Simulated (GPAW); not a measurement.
# Near-edge structure at the S K edge of SrLi2SnS4 (I-42m)

What does one-electron theory with a core hole give for the S K edge of SrLi2SnS4 (I-42m)?

Main program and level: GPAW 26.7.0; X-ray absorption from dipole matrix elements to empty bands, plane-wave PAW PBE.

## 1. Starting point

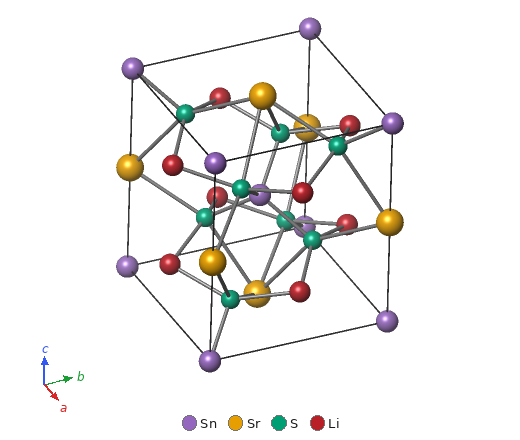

The cell as given, slightly off an axis (tin purple, strontium orange, sulfur teal, lithium red). This picture shows the conventional cell, with its axes. Bonds to atoms that aren't drawn are left out. Some periodic images of atoms are drawn too.

## 2. The field without a hole

The ground state comes first: it tells whether the system has a gap, which decides how the excited electron is treated.

scf.py reads:

```python
import numpy as np
from ase import Atoms
from ase.parallel import parprint, paropen
from gpaw import GPAW, PW, FermiDirac, Mixer, MixerDif, setup_paths
from gpaw.test import gen
setup_paths.insert(0, '.')
gen('S', name='nch1s', xcname='PBE', corehole=(1, 0, 0), write_xml=True)
from gpaw.mpi import world
world.barrier()

atoms = Atoms('SnSrS4Li2',
    cell=[[-3.3295, 3.3295, 3.959],
     [3.3295, -3.3295, 3.959],
     [3.3295, 3.3295, -3.959]],
    scaled_positions=[[0, 0, 0],
     [0.5, 0.5, 0],
     [0.37794, 0.96474, 0],
     [0.62206, 0.62206, 0.5868],
     [0.96474, 0.37794, 0],
     [0.03526, 0.03526, 0.4132],
     [0.75, 0.25, 0.5],
     [0.25, 0.75, 0.5]],
    pbc=True)
atoms.calc = calc = GPAW(legacy_gpaw=True, mode=PW(500, force_complex_dtype=True), xc='PBE', setups={2: 'nch1s'},
    kpts={'size': (4, 4, 4), 'gamma': True}, occupations=FermiDirac(0.05),
    charge=0, mixer=Mixer(0.1, 5, 50), maxiter=150,
    convergence={'density': 0.0001, 'eigenstates': 1e-6}, txt='scf.txt')
energy = atoms.get_potential_energy() + calc.get_reference_energy()
ef = calc.get_fermi_level()
out = dict(energy=energy, fermi=ef, forces=atoms.get_forces().tolist())
parprint(f'all-electron energy {energy:.4f} eV, Fermi level {ef:.4f} eV')
ev = np.array([[calc.get_eigenvalues(k, s) for k in range(len(calc.get_ibz_k_points()))] for s in range(calc.get_number_of_spins())])
out['homo'], out['lumo'], out['counts'] = ev[ev < ef].max(), ev[ev > ef].min(), sorted(set((ev < ef).sum((0, 2)).tolist()))
out['filled'] = (ev[:, 0] < ef).sum(1).tolist()
import json
with paropen('out.json', 'w') as f:
    json.dump(out, f)
```

On the command line:

```bash
$ OMP_NUM_THREADS=1 mpirun -n 4 gpaw python scf.py
```

Numbers of over 12 decimals in the logs are rounded to 6 here.

Log:

```text
Input parameters:
  convergence: {density: 0.0001,
                eigenstates: 1e-06}
  kpts: {gamma: True,
         size: (4, 4, 4)}
  maxiter: 150
  mixer: {backend: pulay,
          beta: 0.1,
          method: separate,
          nmaxold: 5,
          weight: 50}
  mode: {ecut: 500.0,
         force_complex_dtype: True,
         name: pw}
  occupations: {fixmagmom: False,
                name: fermi-dirac,
                width: 0.05}
  setups: {2: nch1s}
  xc: PBE

Initialize ...

[... PAW data sets ...]

Reference energy: -298343.518847  # eV

Spin-paired calculation

[... convergence settings ...]
Symmetries present (total): 2
  [... symmetry matrices ...]

64 k-points: 4 x 4 x 4 Monkhorst-Pack grid + [1/8,1/8,1/8]
24 k-points in the irreducible part of the Brillouin zone
       k-points in crystal coordinates                weights
   0:     0.00000000    0.00000000    0.00000000          1/64
   1:     0.00000000    0.00000000    0.25000000          2/64
   2:     0.00000000    0.00000000    0.50000000          1/64
   3:     0.00000000    0.25000000    0.00000000          4/64
   4:     0.00000000    0.25000000    0.50000000          4/64
   5:     0.00000000    0.50000000    0.25000000          2/64
   6:     0.00000000    0.50000000    0.50000000          2/64
   7:     0.25000000   -0.25000000    0.00000000          2/64
   8:     0.25000000   -0.25000000    0.25000000          4/64
   9:     0.25000000   -0.25000000    0.50000000          2/64
          ...
  23:     0.50000000    0.50000000    0.50000000          1/64

Wave functions: Plane wave expansion
  Cutoff energy: 500.000 eV
  Number of coefficients (min, max): 4438, 4486
  Pulay-stress correction: 0.000000 eV/Ang^3 (de/decut=0.000000)
  Using FFTW library
  Wavefunction extrapolation:
    Improved wavefunction reuse through dual PAW basis

Occupation numbers: Fermi-Dirac:
  width: 0.0500  # eV

Eigensolver
   Davidson(niter=2)

Densities:
  Coarse grid: 32*32*32 grid
  Fine grid: 64*64*64 grid
  Total Charge: 0.000000

Density mixing:
  Method: separate
  Backend: pulay
  Linear mixing parameter: 0.1
  old densities: 5
  Width of damping distribution: 1.1
  Damping of long wavelength oscillations: 50

[... Hamiltonian set-up ...]
Number of atoms: 8
Number of atomic orbitals: 38
Number of bands in calculation: 34
Number of valence electrons: 50
Bands to converge: occupied

... initialized

Initializing position-dependent things.

Density initialized from atomic densities
Creating initial wave functions:
  34 bands from LCAO basis set

          S

                 S
             Sr Li S

                      Li

             Sn
                  S

Atomic positions and initial magnetic moments

Positions:
   0 Sn     0.000000    0.000000    0.000000    ( 0.0000,  0.0000,  0.0000)
   1 Sr     0.000000    0.000000    3.959000    ( 0.0000,  0.0000,  0.0000)
   2 S      1.953751   -1.953751    5.315670    ( 0.0000,  0.0000,  0.0000)
   3 S      1.953751    1.953751    2.602330    ( 0.0000,  0.0000,  0.0000)
   4 S     -1.953751    1.953751    5.315670    ( 0.0000,  0.0000,  0.0000)
   5 S      1.375749    1.375749   -1.356670    ( 0.0000,  0.0000,  0.0000)
   6 Li    -0.000000    3.329500    1.979500    ( 0.0000,  0.0000,  0.0000)
   7 Li     3.329500    0.000000    1.979500    ( 0.0000,  0.0000,  0.0000)

Unit cell:
           periodic     x           y           z      points  spacing
  1. axis:    yes   -3.329500    3.329500    3.959000    32     0.1593
  2. axis:    yes    3.329500   -3.329500    3.959000    32     0.1593
  3. axis:    yes    3.329500    3.329500   -3.959000    32     0.1471

  Lengths:   6.151814   6.151814   6.151814
  Angles:  114.466212 114.466212  99.885913

Effective grid spacing dv^(1/3) = 0.1750

iter:   1   -37.037674
iter:   2   -36.503680   -1.11  -1.03
iter:   3   -35.746875   -1.31  -1.11
iter:   4   -35.766460   -2.03  -1.42
iter:   5   -35.782780   -2.43  -1.60
iter:   6   -35.773056c  -3.11  -2.20
iter:   7   -35.769103c  -3.72  -2.32
iter:   8   -35.768239c  -4.07  -2.68
iter:   9   -35.768099c  -4.55  -2.87
iter:  10   -35.768001c  -5.72  -3.32
iter:  11   -35.768005c  -6.99c -3.59
iter:  12   -35.768017c  -6.41c -3.62
iter:  13   -35.768012c  -7.35c -3.84
iter:  14   -35.768013c  -6.77c -3.92
iter:  15   -35.768012c  -7.61c -4.16c

Converged after 15 iterations.

Dipole moment: (0.000000, -0.000000, 0.000000) |e|*Ang

Energy contributions relative to reference atoms: (reference = -298343.518847)

Kinetic:        +50.011051
Potential:      -46.409793
External:        +0.000000
XC:             -39.306407
Entropy (-ST):   -0.000000
Local:           -0.062863
SIC:             +0.000000
--------------------------
Free energy:    -35.768012
Extrapolated:   -35.768012

Showing only first 2 kpts
 Kpt  Band  Eigenvalues  Occupancy
  0    23      3.17490    2.00000
  0    24      3.17490    2.00000
  0    25      6.24552    0.00000
  0    26      7.49992    0.00000

  1    23      2.96010    2.00000
  1    24      2.99768    2.00000
  1    25      6.57044    0.00000
  1    26      7.47495    0.00000

Fermi level: 4.56642

Gap: 2.682 eV
Transition (v -> c):
  (s=0, k=23, n=24, [0.50, 0.50, 0.50]) -> (s=0, k=23, n=25, [0.50, 0.50, 0.50])
No difference between direct/indirect transitions

Forces in eV/Ang:
  0 Sn    0.00000   -0.00000   -0.00002
  1 Sr   -0.00000    0.00000    0.00000
  2 S    -0.26326    0.26326    0.27018
  3 S    -0.26324   -0.26324   -0.27016
  4 S     0.26326   -0.26326    0.27018
  5 S     0.26324    0.26324   -0.27016
  6 Li    0.00000    0.00000   -0.00000
  7 Li   -0.00000   -0.00000   -0.00000
Scalar-relativistic atomic PBE calculation for S (Sulfur, Z=16)
Core hole in 1s state (1s occupation: 2.0)
450 radial gridpoints.
|------------------------------------------------|
|------------------------------------------------|
[... the atom generator's iteration count ...]

Energy contributions:
-------------------------
Kinetic:     +400.475044
XC:           -25.464799
Potential:   -774.020431
-------------------------
Total:       -399.010186

state      eigenvalue         ekin         rmax
-----------------------------------------------
1s^2.0 :   -88.400017   122.217219        0.063
2s^2.0 :    -7.779192    18.562705        0.388
2p^6.0 :    -5.751522    17.633089        0.326
3s^2.0 :    -0.634076     2.729428        1.412
3p^4.0 :    -0.257545     1.914451        1.605
-----------------------------------------------
(units: Bohr and Hartree)

Generating PAW setup
Kinetic energy of the core from tauc = 388.453022
Cutoffs:
rc(s)=1.840
rc(p)=1.850
rc(d)=1.700
rc(vbar)=1.720
rc(comp)=1.430
rc(nct)=1.850

Kinetic energy of the core states: 387.358382
Charge: 0.0
Core electrons: 10.0
Valence electrons: 6.0
Pseudo-core charge: 0.058697
Shape function alpha=4.890
Pseudo-electron charge 6.443685
state    eigenvalue         norm
--------------------------------
3s(2) :    -0.634076     1.192540
*s    :     0.365924
3p(4) :    -0.257545     0.999977
*p    :     0.742455
*d    :     0.000000
--------------------------------

Diagonalizing with gridspacing h=0.050

state   all-electron     PAW
-------------------------------
3s:      -0.634076    -0.634693
3p:      -0.257545    -0.257957
*d:                    0.042231
*f:                    0.074234
-------------------------------
all-electron energy -298379.2869 eV, Fermi level 4.5664 eV
```

Wall time 19 s (4 MPI ranks of Intel Xeon Platinum 8488C (Sapphire Rapids), shared host); peak memory 0.26 GiB; 70 s of CPU time.

The mesh shows a gap of 2.68 eV, so the hole is first treated in a charged cell, without the excited electron.

## 3. Cell without a hole, the energy reference

The photon energy needs a difference of total energies, so the cell and mesh of the coming hole run are first run without a hole.

scf.py, as its differences from that of step 2:

```diff
@@ -24,3 +24,3 @@
 atoms.calc = calc = GPAW(legacy_gpaw=True, mode=PW(500, force_complex_dtype=True), xc='PBE', setups={2: 'nch1s'},
-    kpts={'size': (4, 4, 4), 'gamma': True}, occupations=FermiDirac(0.05),
+    kpts={'size': (3, 3, 3), 'gamma': True}, occupations=FermiDirac(0.02),
     charge=0, mixer=Mixer(0.1, 5, 50), maxiter=150,
```

Log:

```text
Input parameters:
  convergence: {density: 0.0001,
                eigenstates: 1e-06}
  kpts: {gamma: True,
         size: (3, 3, 3)}
  maxiter: 150
  mixer: {backend: pulay,
          beta: 0.1,
          method: separate,
          nmaxold: 5,
          weight: 50}
  mode: {ecut: 500.0,
         force_complex_dtype: True,
         name: pw}
  occupations: {fixmagmom: False,
                name: fermi-dirac,
[...]
3s(2) :    -0.634076     1.192540
*s    :     0.365924
3p(4) :    -0.257545     0.999977
*p    :     0.742455
*d    :     0.000000
--------------------------------

Diagonalizing with gridspacing h=0.050

state   all-electron     PAW
-------------------------------
3s:      -0.634076    -0.634693
3p:      -0.257545    -0.257957
*d:                    0.042231
*f:                    0.074234
-------------------------------
all-electron energy -298379.2830 eV, Fermi level 4.1976 eV
[key lines of the parts left out:]
Converged after 15 iterations.
Dipole moment: (0.000000, -0.000000, 0.000001) |e|*Ang
Free energy:    -35.764125
Fermi level: 4.19764
```

Wall time 11 s (4 MPI ranks); peak memory 0.22 GiB.

Reference energy: -298379.283 eV with the cores included.

[end of part 1 of 2]

[Banner, clock and machine lines of the logs are left out without a mark of their own.]

[Logs are printed without paths, hosts, clocks, repeated set-up lines and the standing remarks that a program may print on its own settings, such as how far it seeks lower states.]

[Hosts, paths, dates, database ids (printed as entryN), source tags and the programs' standing remarks are cut or masked in the printed files.]

[Lists of maxima count a maximum above −3 eV only where it reaches 4 % of the highest in the window and stands out from its surroundings by 2 % of it (1.5 % where it reaches 55 %); shoulders and weaker maxima are passed over, and of the rest the first, up to two pre-edge ones and the few strongest are named.]
